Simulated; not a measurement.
**Run report: Ru, geometry relaxation (part 1 of 2)**

The run: geometry relaxation of Ru (P6₃/mmc, 4 atoms in the cell). Method and program: DFT r2SCAN, scalar-relativistic, plane waves, PAW, no spin polarisation.

The structure was made by swapping elements on the sites of another compound; it need not be a known phase. It belongs to a series of runs on one base structure; here: Ge -> Ru on all its sites, cell and atoms relaxed.

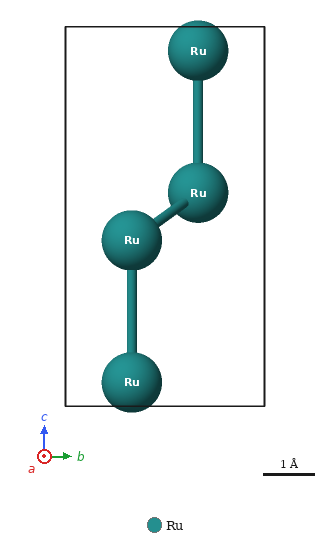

Fig. 1: The starting structure (ball-and-stick view of the cell of the calculation, along the a axis).

**Input**
```yaml
crystal:
  lattice:
    - [4.5592119728, 0.0, 0.0]
    - [-2.2796059864, 3.9483933897, 0.0]
    - [0.0, 0.0, 7.5339853698]
  atoms:
    - { symbol: Ru, position: [0.6666666667, 0.3333333333, 0.062981434] }
    - { symbol: Ru, position: [0.3333333333, 0.6666666667, 0.562981434] }
    - { symbol: Ru, position: [0.6666666667, 0.3333333333, 0.437018566] }
    - { symbol: Ru, position: [0.3333333333, 0.6666666667, 0.937018566] }
basis:
  ecutwfc: 500
kpoints:
  mp_grid: { grid: [6, 6, 4] }
hamiltonian:
  xc: r2scan
scf:
  occupations: { method: gaussian, width: 0.1 }
output:
  forces: true
  stress: true
  eigenvalues: true
relax:
  adjacent_minimum: "off"
  f_tol: 0.05
  max_steps: 60
  cell: { stress_tol: 0.5 }
```

Run on 1 thread of Intel Xeon (Granite Rapids), 192 GiB of memory available, shared host.

Launch command:
```bash
dft run input.yaml --threads 1 --pin off --max-ram 2560MiB --backend cpu --events-out ev --progress --plain --runs-dir out
```

**Output**
```
Engine: dft, x86_64-unknown-linux-gnu
Pseudopotentials: kind: paw
Pseudopotential: Ru, paw, valence charge 16, recommended cutoff 500 eV (meta_gga), Ru.paw
Functional definition: r2SCAN
  parameter k0 = 0.174
  parameter k1 = 0.065
  parameter a1 = 4.9479
  exchange = r2scan_x(k0 = k0, k1 = k1, a1 = a1)
  correlation = r2scan_c
Crystal: 4 atoms, lattice volume = 135.624 Å³
Basis set: ecut = 500 eV, 3417 PW (Γ), exchange–correlation on 144×144×240 points (64 copies of the dense FFT grid, shifted against one another)
Bands: 39, of which v1, the nominal top of the filled ones, is band 32 counted from 1 (31 counted from 0)
Symmetry: 24 space group operations
Space group: P63/mmc (ITA 194), of the structure as read, at distance tolerance 5.1e-5 Å
k-points: 21 of 144
Non-local potential: Ru, projectors of the file, l = 0: 3, l = 1: 2, l = 2: 2, l = 3: 1
PAW form: soft (Blöchl's): semilocal exchange-correlation on the pseudo side does not see the compensation charge
PAW frozen core: Ru, regenerated for the run's functional (the file was generated under x = pbe(κ = 0.804, μ = 0.2195149727645171), c = pbe(β = 0.06672455060314922))
PAW one-centre angular grid: Ru, 590 points (default); XC on 160 Gauss nodes
Initial density: superposition of atomic densities (neutral atoms: chi_scale 0, normalization atom), corrected by the library's trained network
Initial wavefunctions: pseudopotential atomic-orbital guess
Functional: x = r2scan, c = r2scan; τ floored in thin density (d = 2e-4 eV/Å³)
SCF iter   1: F=—  HF=-23550.309426 eV  |F-HF|=—  |Δ(HF+E_count)|=         —  Δρ=1.21e-2  dr2=1.13e-1  dr2_τ=4.96e-2  ethr=1.77e-3  ⟨swp⟩=4.8  Hψ=2705  notcnv=0
preconditioner: auto → LDOS  [metal: Δε(μ)=0.016 eV  Ē_g=2.529 eV  σ=0.100 eV  W_gap=0.09  n_scr=34 (ndim 8)  ℏωp=18.0 eV  f_vac=0.111  D(μ)=6.81/eV (n_scr^D=66)  β→1.0]
SCF iter   2: F=—  HF=-23550.356001 eV  |F-HF|=—  |Δ(HF+E_count)|=   4.66e-2  Δρ=2.55e-3  dr2=5.32e-3  dr2_τ=1.88e-3  ethr=1.76e-4  ⟨swp⟩=2.0  Hψ=1403  notcnv=0  defer=24
SCF iter   3: F=—  HF=-23550.360458 eV  |F-HF|=—  |Δ(HF+E_count)|=   4.46e-3  Δρ=1.62e-3  dr2=3.70e-3  dr2_τ=3.57e-4  ethr=8.31e-6  ⟨swp⟩=2.0  Hψ=1434  notcnv=0  defer=24
SCF iter   4: F=—  HF=-23550.359662 eV  |F-HF|=—  |Δ(HF+E_count)|=   7.96e-4  Δρ=1.81e-4  dr2=3.08e-5  dr2_τ=4.15e-6  ethr=5.79e-6  ⟨swp⟩=2.0  Hψ=1135  notcnv=0  defer=24
SCF iter   5: F=—  HF=-23550.359543 eV  |F-HF|=—  |Δ(HF+E_count)|=   1.19e-4  Δρ=7.23e-5  dr2=6.38e-6  dr2_τ=8.33e-7  ethr=4.81e-8  ⟨swp⟩=2.0  Hψ=1458  notcnv=0  defer=24
SCF iter   6: F=—  HF=-23550.359542 eV  |F-HF|=—  |Δ(HF+E_count)|=   7.48e-7  Δρ=2.09e-5  dr2=4.84e-7  dr2_τ=4.87e-8  ethr=9.97e-9  ⟨swp⟩=2.3  Hψ=1300  notcnv=0  defer=24
SCF iter   7: F=-23550.359543 eV  HF=-23550.359543 eV  |F-HF|=2.66e-9  |Δ(HF+E_count)|=   1.60e-7  Δρ=4.05e-6  dr2=2.17e-8  dr2_τ=1.67e-9  ethr=1.56e-10  ⟨swp⟩=8.5  Hψ=3508  notcnv=0
SCF 1 converged in 7 iterations: F = -23550.359543 eV  dr2 = 2.17e-8
  greatest PAW one-centre occupation: 0.997 electrons in one spin orbital (limit 2), on the Ru atom at site 3 (counted from 0), in its partial waves of l = 1
relax step   1: F+E_penalty+E_count = -23550.35954254 eV  Δ(F+E_penalty+E_count) = +0.000e0 eV  max|allowed force component| = 3.733e-1 eV/Å  Δτ_max = 0.0000 Å  P = -25.488 GPa  Ω = 135.624 Å³  (7 SCF iters, dr2 threshold 1.00e-7 eV, accepted)
Crystal: 4 atoms, lattice volume = 116.973 Å³
Basis set: ecut = 500 eV, 2973 PW (Γ), exchange–correlation on 144×144×240 points (64 copies of the dense FFT grid, shifted against one another)
Initial density: handed on by an earlier stage of this run
Initial wavefunctions: those handed on with the density
iter 1 solved again at ethr=5.10e-4 eV; its pass at ethr=3.10e-3 eV (dr2=3.27e-1 eV) is discarded
SCF iter   1: F=—  HF=-23551.688829 eV  |F-HF|=—  |Δ(HF+E_count)|=         —  Δρ=1.76e-2  dr2=3.26e-1  dr2_τ=1.69e0  ethr=5.10e-4  ⟨swp⟩=1.0  Hψ=4175  notcnv=0
preconditioner: auto → LDOS  [metal: Δε(μ)=0.038 eV  Ē_g=3.076 eV  σ=0.100 eV  W_gap=0.20  n_scr=34 (ndim 8)  ℏωp=19.4 eV  f_vac=0.078  D(μ)=5.64/eV (n_scr^D=42)  β→1.0]
SCF iter   2: F=—  HF=-23553.484114 eV  |F-HF|=—  |Δ(HF+E_count)|=    1.80e0  Δρ=1.27e-2  dr2=1.71e-1  dr2_τ=2.98e-2  ethr=5.10e-4  ⟨swp⟩=2.0  Hψ=1598  notcnv=0
SCF iter   3: F=—  HF=-23553.457758 eV  |F-HF|=—  |Δ(HF+E_count)|=   2.64e-2  Δρ=1.82e-3  dr2=1.75e-3  dr2_τ=3.26e-4  ethr=2.68e-4  ⟨swp⟩=2.0  Hψ=1391  notcnv=0  defer=15
SCF iter   4: F=—  HF=-23553.459531 eV  |F-HF|=—  |Δ(HF+E_count)|=   1.77e-3  Δρ=5.28e-4  dr2=1.38e-4  dr2_τ=1.23e-5  ethr=2.74e-6  ⟨swp⟩=2.0  Hψ=1446  notcnv=0  defer=15
SCF iter   5: F=—  HF=-23553.459552 eV  |F-HF|=—  |Δ(HF+E_count)|=   2.12e-5  Δρ=8.79e-5  dr2=7.38e-6  dr2_τ=6.36e-7  ethr=2.15e-7  ⟨swp⟩=2.0  Hψ=1449  notcnv=0  defer=15
SCF iter   6: F=-23553.459552 eV  HF=-23553.459552 eV  |F-HF|=1.52e-7  |Δ(HF+E_count)|=   2.78e-7  Δρ=2.05e-5  dr2=3.96e-7  dr2_τ=2.48e-8  ethr=6.25e-10  ⟨swp⟩=6.8  Hψ=3818  notcnv=0
SCF 2 converged in 6 iterations: F = -23553.459552 eV  dr2 = 3.96e-7
  greatest PAW one-centre occupation: 0.996 electrons in one spin orbital (limit 2), on the Ru atom at site 3 (counted from 0), in its partial waves of l = 0
relax step   2: F+E_penalty+E_count = -23553.45955196 eV  Δ(F+E_penalty+E_count) = -3.100e0 eV  max|allowed force component| = 2.780e-1 eV/Å  Δτ_max = 0.0168 Å  P = -26.768 GPa  Ω = 116.973 Å³  energy of the carried Pulay correction = +5.968e-3 eV  (6 SCF iters, dr2 threshold 4.00e-7 eV, accepted)
Crystal: 4 atoms, lattice volume = 100.813 Å³
Basis set: ecut = 500 eV, 2575 PW (Γ), exchange–correlation on 144×144×240 points (64 copies of the dense FFT grid, shifted against one another)
iter 1 solved again at ethr=3.31e-4 eV; its pass at ethr=3.10e-3 eV (dr2=2.12e-1 eV) is discarded
SCF iter   1: F=—  HF=-23554.302626 eV  |F-HF|=—  |Δ(HF+E_count)|=         —  Δρ=1.59e-2  dr2=2.12e-1  dr2_τ=1.75e0  ethr=3.31e-4  ⟨swp⟩=1.0  Hψ=4169  notcnv=0
preconditioner: auto → LDOS  [metal: Δε(μ)=0.072 eV  Ē_g=3.692 eV  σ=0.100 eV  W_gap=0.36  n_scr=22 (ndim 8)  ℏωp=20.9 eV  f_vac=0.045  D(μ)=4.50/eV (n_scr^D=36)  β→1.0]
SCF iter   2: F=—  HF=-23556.108793 eV  |F-HF|=—  |Δ(HF+E_count)|=    1.81e0  Δρ=1.19e-2  dr2=1.37e-1  dr2_τ=2.01e-2  ethr=3.31e-4  ⟨swp⟩=2.0  Hψ=1618  notcnv=0
SCF iter   3: F=—  HF=-23556.084566 eV  |F-HF|=—  |Δ(HF+E_count)|=   2.42e-2  Δρ=1.65e-3  dr2=1.35e-3  dr2_τ=2.66e-4  ethr=2.15e-4  ⟨swp⟩=2.0  Hψ=1387  notcnv=0  defer=15
SCF iter   4: F=—  HF=-23556.086054 eV  |F-HF|=—  |Δ(HF+E_count)|=   1.49e-3  Δρ=4.32e-4  dr2=7.83e-5  dr2_τ=1.09e-5  ethr=2.11e-6  ⟨swp⟩=2.0  Hψ=1461  notcnv=0  defer=15
SCF iter   5: F=—  HF=-23556.086014 eV  |F-HF|=—  |Δ(HF+E_count)|=   4.00e-5  Δρ=9.78e-5  dr2=1.00e-5  dr2_τ=5.71e-7  ethr=1.22e-7  ⟨swp⟩=2.0  Hψ=1307  notcnv=0  defer=15
SCF iter   6: F=—  HF=-23556.086014 eV  |F-HF|=—  |Δ(HF+E_count)|=   7.07e-7  Δρ=3.36e-5  dr2=1.29e-6  dr2_τ=9.51e-8  ethr=1.56e-8  ⟨swp⟩=2.0  Hψ=1180  notcnv=0  defer=15
SCF iter   7: F=-23556.086013 eV  HF=-23556.086013 eV  |F-HF|=8.76e-9  |Δ(HF+E_count)|=   3.13e-7  Δρ=7.05e-6  dr2=4.06e-8  dr2_τ=3.18e-9  ethr=6.25e-10  ⟨swp⟩=7.6  Hψ=3485  notcnv=0
SCF 3 converged in 7 iterations: F = -23556.086013 eV  dr2 = 4.06e-8
relax step   3: F+E_penalty+E_count = -23556.08601332 eV  Δ(F+E_penalty+E_count) = -2.626e0 eV  max|allowed force component| = 5.242e-2 eV/Å  Δτ_max = 0.0108 Å  P = -23.706 GPa  Ω = 100.813 Å³  energy of the carried Pulay correction = +1.190e-2 eV  (7 SCF iters, dr2 threshold 4.00e-7 eV, accepted)
Crystal: 4 atoms, lattice volume = 86.034 Å³
Basis set: ecut = 500 eV, 2165 PW (Γ), exchange–correlation on 144×144×240 points (64 copies of the dense FFT grid, shifted against one another)
iter 1 solved again at ethr=1.70e-4 eV; its pass at ethr=3.10e-3 eV (dr2=1.09e-1 eV) is discarded
SCF iter   1: F=—  HF=-23555.934873 eV  |F-HF|=—  |Δ(HF+E_count)|=         —  Δρ=1.33e-2  dr2=1.09e-1  dr2_τ=2.14e0  ethr=1.70e-4  ⟨swp⟩=1.0  Hψ=4152  notcnv=0
preconditioner: auto → LDOS  [metal: Δε(μ)=0.082 eV  Ē_g=4.469 eV  σ=0.100 eV  W_gap=0.44  n_scr=22 (ndim 8)  ℏωp=22.6 eV  f_vac=0.018  D(μ)=4.01/eV (n_scr^D=36)  β→1.0]
SCF iter   2: F=—  HF=-23557.842226 eV  |F-HF|=—  |Δ(HF+E_count)|=    1.91e0  Δρ=9.46e-3  dr2=7.39e-2  dr2_τ=9.59e-3  ethr=1.70e-4  ⟨swp⟩=2.1  Hψ=1649  notcnv=0
SCF iter   3: F=—  HF=-23557.828454 eV  |F-HF|=—  |Δ(HF+E_count)|=   1.38e-2  Δρ=1.68e-3  dr2=1.71e-3  dr2_τ=2.34e-4  ethr=1.15e-4  ⟨swp⟩=2.0  Hψ=1371  notcnv=0  defer=10
SCF iter   4: F=—  HF=-23557.829499 eV  |F-HF|=—  |Δ(HF+E_count)|=   1.04e-3  Δρ=4.67e-4  dr2=1.31e-4  dr2_τ=1.52e-5  ethr=2.67e-6  ⟨swp⟩=2.0  Hψ=1494  notcnv=0  defer=10
SCF iter   5: F=—  HF=-23557.829401 eV  |F-HF|=—  |Δ(HF+E_count)|=   9.78e-5  Δρ=1.09e-4  dr2=9.23e-6  dr2_τ=9.58e-7  ethr=2.04e-7  ⟨swp⟩=2.1  Hψ=1228  notcnv=0  defer=10
SCF iter   6: F=—  HF=-23557.829402 eV  |F-HF|=—  |Δ(HF+E_count)|=   9.67e-7  Δρ=4.83e-5  dr2=2.02e-6  dr2_τ=2.12e-7  ethr=1.44e-8  ⟨swp⟩=2.1  Hψ=1287  notcnv=0  defer=10
SCF iter   7: F=-23557.829402 eV  HF=-23557.829402 eV  |F-HF|=3.43e-8  |Δ(HF+E_count)|=   3.37e-7  Δρ=5.96e-6  dr2=2.03e-8  dr2_τ=2.69e-9  ethr=6.25e-10  ⟨swp⟩=5.2  Hψ=3584  notcnv=0
SCF 4 converged in 7 iterations: F = -23557.829402 eV  dr2 = 2.03e-8
  greatest PAW one-centre occupation: 0.997 electrons in one spin orbital (limit 2), on the Ru atom at site 2 (counted from 0), in its partial waves of l = 1
relax step   4: F+E_penalty+E_count = -23557.82940172 eV  Δ(F+E_penalty+E_count) = -1.743e0 eV  max|allowed force component| = 1.984e-1 eV/Å  Δτ_max = 0.0078 Å  P = -11.417 GPa  Ω = 86.034 Å³  energy of the carried Pulay correction = +1.809e-2 eV  (7 SCF iters, dr2 threshold 4.00e-7 eV, accepted)
Crystal: 4 atoms, lattice volume = 82.258 Å³
Basis set: ecut = 500 eV, 2029 PW (Γ), exchange–correlation on 144×144×240 points (64 copies of the dense FFT grid, shifted against one another)
iter 1 solved again at ethr=6.26e-5 eV; its pass at ethr=3.10e-3 eV (dr2=4.01e-2 eV) is discarded
SCF iter   1: F=—  HF=-23557.369336 eV  |F-HF|=—  |Δ(HF+E_count)|=         —  Δρ=7.67e-3  dr2=4.23e-2  dr2_τ=1.03e0  ethr=6.26e-5  ⟨swp⟩=2.1  Hψ=4182  notcnv=0
preconditioner: auto → LDOS  [insulator: Δε(μ)=0.098 eV  Ē_g=4.654 eV  σ=0.100 eV  W_gap=0.51  n_scr=22 (ndim 8)  ℏωp=23.2 eV  f_vac=0.012  D(μ)=3.72/eV (n_scr^D=36)  ε∞_Penn≈25.8  β→1.0]
SCF iter   2: F=—  HF=-23558.063358 eV  |F-HF|=—  |Δ(HF+E_count)|=   6.94e-1  Δρ=8.44e-3  dr2=4.29e-2  dr2_τ=5.75e-3  ethr=6.26e-5  ⟨swp⟩=2.1  Hψ=1640  notcnv=0
SCF iter   3: F=—  HF=-23558.051662 eV  |F-HF|=—  |Δ(HF+E_count)|=   1.17e-2  Δρ=2.12e-3  dr2=3.01e-3  dr2_τ=1.69e-4  ethr=6.26e-5  ⟨swp⟩=2.0  Hψ=1302  notcnv=0  defer=4
SCF iter   4: F=—  HF=-23558.052181 eV  |F-HF|=—  |Δ(HF+E_count)|=   5.19e-4  Δρ=6.51e-4  dr2=2.50e-4  dr2_τ=3.84e-5  ethr=4.71e-6  ⟨swp⟩=2.0  Hψ=1139  notcnv=0  defer=4
SCF iter   5: F=—  HF=-23558.052231 eV  |F-HF|=—  |Δ(HF+E_count)|=   5.03e-5  Δρ=2.19e-4  dr2=3.35e-5  dr2_τ=4.40e-6  ethr=3.91e-7  ⟨swp⟩=2.0  Hψ=1489  notcnv=0  defer=4
SCF iter   6: F=—  HF=-23558.052233 eV  |F-HF|=—  |Δ(HF+E_count)|=   1.21e-6  Δρ=6.54e-5  dr2=2.83e-6  dr2_τ=4.73e-7  ethr=5.24e-8  ⟨swp⟩=2.3  Hψ=1344  notcnv=0  defer=4
SCF iter   7: F=-23558.052235 eV  HF=-23558.052235 eV  |F-HF|=7.27e-8  |Δ(HF+E_count)|=   2.09e-6  Δρ=1.80e-5  dr2=2.98e-7  dr2_τ=2.10e-8  ethr=6.25e-10  ⟨swp⟩=4.1  Hψ=3696  notcnv=0
SCF 5 converged in 7 iterations: F = -23558.052235 eV  dr2 = 2.98e-7
relax step   5: F+E_penalty+E_count = -23558.05223470 eV  Δ(F+E_penalty+E_count) = -2.228e-1 eV  max|allowed force component| = 1.563e-1 eV/Å  Δτ_max = 0.0455 Å  P = -5.998 GPa  Ω = 82.258 Å³  energy of the carried Pulay correction = +1.981e-2 eV  (7 SCF iters, dr2 threshold 4.00e-7 eV, accepted)
Crystal: 4 atoms, lattice volume = 78.098 Å³
Basis set: ecut = 500 eV, 1993 PW (Γ), exchange–correlation on 144×144×240 points (64 copies of the dense FFT grid, shifted against one another)
iter 1 solved again at ethr=2.93e-5 eV; its pass at ethr=3.10e-3 eV (dr2=1.87e-2 eV) is discarded
SCF iter   1: F=—  HF=-23557.719748 eV  |F-HF|=—  |Δ(HF+E_count)|=         —  Δρ=5.59e-3  dr2=1.96e-2  dr2_τ=3.50e-1  ethr=2.93e-5  ⟨swp⟩=1.6  Hψ=4184  notcnv=0
preconditioner: auto → Kerker (q_TF=auto, 2.639 Å⁻¹)  [metal: Δε(μ)=0.011 eV  Ē_g=4.946 eV  σ=0.100 eV  W_gap=0.06  n_scr=22 (ndim 8)  ℏωp=23.8 eV  f_vac=0.006  D(μ)=3.64/eV (n_scr^D=36)]
SCF iter   2: F=—  HF=-23558.099394 eV  |F-HF|=—  |Δ(HF+E_count)|=   3.80e-1  Δρ=3.17e-3  dr2=8.78e-3  dr2_τ=8.38e-4  ethr=2.93e-5  ⟨swp⟩=2.0  Hψ=1638  notcnv=0
SCF iter   3: F=—  HF=-23558.099642 eV  |F-HF|=—  |Δ(HF+E_count)|=   2.47e-4  Δρ=1.77e-3  dr2=2.89e-3  dr2_τ=1.69e-4  ethr=1.37e-5  ⟨swp⟩=1.6  Hψ=951  notcnv=0
SCF iter   4: F=—  HF=-23558.100094 eV  |F-HF|=—  |Δ(HF+E_count)|=   4.52e-4  Δρ=5.01e-4  dr2=1.76e-4  dr2_τ=1.31e-5  ethr=4.51e-6  ⟨swp⟩=2.0  Hψ=1163  notcnv=0
SCF iter   5: F=—  HF=-23558.100017 eV  |F-HF|=—  |Δ(HF+E_count)|=   7.68e-5  Δρ=1.27e-4  dr2=1.39e-5  dr2_τ=1.35e-6  ethr=2.75e-7  ⟨swp⟩=2.3  Hψ=1299  notcnv=0
SCF iter   6: F=—  HF=-23558.100026 eV  |F-HF|=—  |Δ(HF+E_count)|=   9.02e-6  Δρ=4.61e-5  dr2=1.60e-6  dr2_τ=1.10e-7  ethr=2.17e-8  ⟨swp⟩=2.0  Hψ=1175  notcnv=0
SCF iter   7: F=-23558.100028 eV  HF=-23558.100028 eV  |F-HF|=4.50e-8  |Δ(HF+E_count)|=   1.84e-6  Δρ=1.47e-5  dr2=1.14e-7  dr2_τ=1.34e-8  ethr=6.25e-10  ⟨swp⟩=6.0  Hψ=3506  notcnv=0
SCF 6 converged in 7 iterations: F = -23558.100028 eV  dr2 = 1.14e-7
  greatest PAW one-centre occupation: 0.998 electrons in one spin orbital (limit 2), on the Ru atom at site 2 (counted from 0), in its partial waves of l = 1
relax step   6: F+E_penalty+E_count = -23558.10002782 eV  Δ(F+E_penalty+E_count) = -4.779e-2 eV  max|allowed force component| = 6.093e-1 eV/Å  Δτ_max = 0.0038 Å  P = +2.907 GPa  Ω = 78.098 Å³  energy of the carried Pulay correction = +2.176e-2 eV  (7 SCF iters, dr2 threshold 4.00e-7 eV, accepted)
Crystal: 4 atoms, lattice volume = 78.372 Å³
Basis set: ecut = 500 eV, 2017 PW (Γ), exchange–correlation on 144×144×240 points (64 copies of the dense FFT grid, shifted against one another)
iter 1 solved again at ethr=3.12e-5 eV; its pass at ethr=3.10e-3 eV (dr2=1.99e-2 eV) is discarded
SCF iter   1: F=—  HF=-23557.718250 eV  |F-HF|=—  |Δ(HF+E_count)|=         —  Δρ=6.62e-3  dr2=2.24e-2  dr2_τ=7.39e-1  ethr=3.12e-5  ⟨swp⟩=2.2  Hψ=3905  notcnv=0
preconditioner: auto → Kerker (q_TF=auto, 2.638 Å⁻¹)  [metal: Δε(μ)=0.061 eV  Ē_g=4.822 eV  σ=0.100 eV  W_gap=0.32  n_scr=22 (ndim 8)  ℏωp=23.7 eV  f_vac=0.004  D(μ)=2.88/eV (n_scr^D=22)]
SCF iter   2: F=—  HF=-23558.108671 eV  |F-HF|=—  |Δ(HF+E_count)|=   3.90e-1  Δρ=4.36e-3  dr2=1.69e-2  dr2_τ=6.20e-4  ethr=3.12e-5  ⟨swp⟩=2.0  Hψ=1638  notcnv=0
SCF iter   3: F=—  HF=-23558.108008 eV  |F-HF|=—  |Δ(HF+E_count)|=   6.63e-4  Δρ=2.30e-3  dr2=4.56e-3  dr2_τ=3.78e-4  ethr=2.63e-5  ⟨swp⟩=2.0  Hψ=1130  notcnv=0
SCF iter   4: F=—  HF=-23558.109018 eV  |F-HF|=—  |Δ(HF+E_count)|=   1.01e-3  Δρ=9.21e-4  dr2=5.63e-4  dr2_τ=2.22e-5  ethr=7.12e-6  ⟨swp⟩=2.0  Hψ=1138  notcnv=0
SCF iter   5: F=—  HF=-23558.109116 eV  |F-HF|=—  |Δ(HF+E_count)|=   9.85e-5  Δρ=3.95e-4  dr2=1.35e-4  dr2_τ=3.33e-6  ethr=8.79e-7  ⟨swp⟩=2.0  Hψ=1133  notcnv=0
SCF iter   6: F=—  HF=-23558.108995 eV  |F-HF|=—  |Δ(HF+E_count)|=   1.22e-4  Δρ=1.32e-4  dr2=1.59e-5  dr2_τ=4.02e-7  ethr=2.11e-7  ⟨swp⟩=2.5  Hψ=1242  notcnv=0
SCF iter   7: F=—  HF=-23558.108996 eV  |F-HF|=—  |Δ(HF+E_count)|=   1.69e-6  Δρ=3.37e-5  dr2=8.76e-7  dr2_τ=3.97e-8  ethr=2.49e-8  ⟨swp⟩=2.0  Hψ=1148  notcnv=0
SCF iter   8: F=-23558.108996 eV  HF=-23558.108996 eV  |F-HF|=3.12e-8  |Δ(HF+E_count)|=   1.40e-7  Δρ=1.57e-5  dr2=2.04e-7  dr2_τ=5.59e-9  ethr=6.25e-10  ⟨swp⟩=5.0  Hψ=3399  notcnv=0
SCF 7 converged in 8 iterations: F = -23558.108996 eV  dr2 = 2.04e-7
  greatest PAW one-centre occupation: 0.998 electrons in one spin orbital (limit 2), on the Ru atom at site 3 (counted from 0), in its partial waves of l = 1
relax step   7: F+E_penalty+E_count = -23558.10899637 eV  Δ(F+E_penalty+E_count) = -8.969e-3 eV  max|allowed force component| = 6.243e-2 eV/Å  Δτ_max = 0.0395 Å  P = +0.248 GPa  Ω = 78.372 Å³  energy of the carried Pulay correction = +2.163e-2 eV  (8 SCF iters, dr2 threshold 4.00e-7 eV, accepted)
Crystal: 4 atoms, lattice volume = 79.333 Å³
iter 1 solved again at ethr=2.80e-5 eV; its pass at ethr=3.10e-3 eV (dr2=1.79e-2 eV) is discarded
```

Timing: the r2SCAN cell relaxation behind this (4 atoms in its input) took 57 s of wall time on one thread of Intel Xeon 6975P-C (Granite Rapids). The machine was shared, and the program was a development build.
